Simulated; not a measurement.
C$_{2}$H$_{8}$GeO$_{3}$: single-point calculation

C$_{2}$H$_{8}$GeO$_{3}$, SMILES C[CH2][Ge]([OH])([OH])[OH], computed with RKS B3LYP-d3bjatm/cc-pVTZ-rifit.

Some settings of this run were made unusual or wrong on purpose. The geometry was changed on purpose from one at this level: PBE0-D4/def2-TZVP.

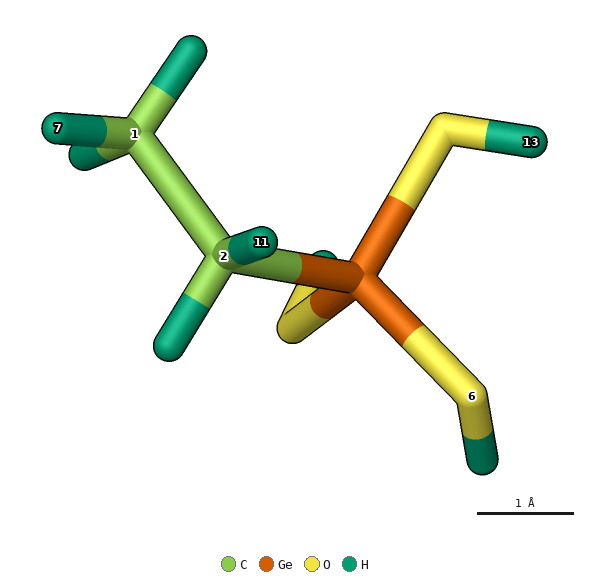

**Figure 1.** The input geometry (stick view, seen at a tilt; atoms are numbered from 1 in the order of the input). Sticks mark near contacts. Bond lengths as drawn: C–C 1.61 Å, C–Ge 1.95 Å, C–H 0.94 to 1.10 Å, Ge–O 1.78 to 1.83 Å and H–O 0.93 to 1.02 Å.

**Input**
```yaml
crystal:
  periodic: [false, false, false]
  atoms:
    - {symbol: C, position_ang: [0.941788, -1.119710, 1.421996]}
    - {symbol: C, position_ang: [0.673487, -1.006249, -0.159175]}
    - {symbol: Ge, position_ang: [-0.442275, 0.529854, -0.593601]}
    - {symbol: O, position_ang: [-2.108058, 0.315323, -0.012722]}
    - {symbol: O, position_ang: [0.223834, 2.053541, 0.180608]}
    - {symbol: O, position_ang: [-0.499080, 0.807395, -2.355168]}
    - {symbol: H, position_ang: [1.497789, -2.022287, 1.637579]}
    - {symbol: H, position_ang: [-0.021279, -1.305949, 1.904308]}
    - {symbol: H, position_ang: [1.355075, -0.223947, 1.785503]}
    - {symbol: H, position_ang: [0.126252, -1.883883, -0.543321]}
    - {symbol: H, position_ang: [1.507065, -0.928493, -0.593503]}
    - {symbol: H, position_ang: [-2.358324, 1.114551, 0.566063]}
    - {symbol: H, position_ang: [0.351711, 2.700627, -0.468752]}
    - {symbol: H, position_ang: [-1.447846, 0.883327, -2.633658]}
basis:
  gaussian: {orbitals: cc-pVTZ-rifit, final_grid: {core_spheres: 20, valence_spheres: 16, degree: 47}}
hamiltonian: {xc: {name: B3LYP}, dispersion: d3bjatm}
```

Machine: 8 threads of Arm Neoverse V1, 23 GiB of memory available, shared host.

Launch command:
```bash
dft run in.yaml --threads 8 --pin off --events-out ev --progress --plain --max-ram 18278MiB
```

**The program's output**
```
Functional definition: B3LYP
  name "B3LYP"
  cite "Stephens, Devlin, Chabalowski & Frisch, J. Phys. Chem. 98, 11623 (1994) doi:10.1021/j100096a001"
  cite "Becke, Phys. Rev. A 38, 3098 (1988) doi:10.1103/PhysRevA.38.3098"
  cite "Lee, Yang & Parr, Phys. Rev. B 37, 785 (1988) doi:10.1103/PhysRevB.37.785"
  cite "Vosko, Wilk & Nusair, Can. J. Phys. 58, 1200 (1980) doi:10.1139/p80-159"
  parameter a0 = 0.2
  parameter ax = 0.72
  parameter ac = 0.81
  exchange = (1 - a0 - ax)*slater_x + ax*b88_x + a0*exact_x
  correlation = (1 - ac)*vwn_rpa_c + ac*lyp_c
2323 factors; their error is unknown
mean field evaluation 1: about -53574.1526 eV, gradient 6.5e1 eV
mean field evaluation 2: about -53566.9103 eV, gradient 9.3e1 eV
mean field evaluation 4: about -53581.6391 eV, gradient 2.7e0 eV
mean field evaluation 8: about -53581.6469 eV, gradient 1.0e-1 eV
mean field evaluation 16: about -53581.7430 eV, gradient 5.8e-4 eV
mean field -53581.74303022 eV, -1969.0927373506 hartree, gradient 4.8e-5 eV, S^2 0.000000; 0 other end points of the search recorded, 0 dependent functions left out
reference -53581.74321295 eV, -1969.0927440661 hartree; 38, 38 occupied and 773, 773 virtual orbitals, 2323 factors
Total energy: -53582.23485145 eV, -1969.1108114474 hartree
```

**Outcome**

```json
{"quantity": "outcome", "value": "converged"}
{"quantity": "total energy", "value": "−53582.2349 eV"}
{"quantity": "mean-field energy", "value": "−53581.7432 eV"}
{"quantity": "dispersion energy", "value": "−0.4916 eV"}
{"quantity": "SCF solution under orbital rotations", "value": "stable"}
{"quantity": "wall time", "value": "16 s (CPU time 2 min)"}
{"quantity": "peak memory", "value": "4.2 GiB"}
```

**Diagnosis**

A setting was made wrong on purpose: basis. The run converged all the same; its numbers are those of the faulty input and shouldn't be used.
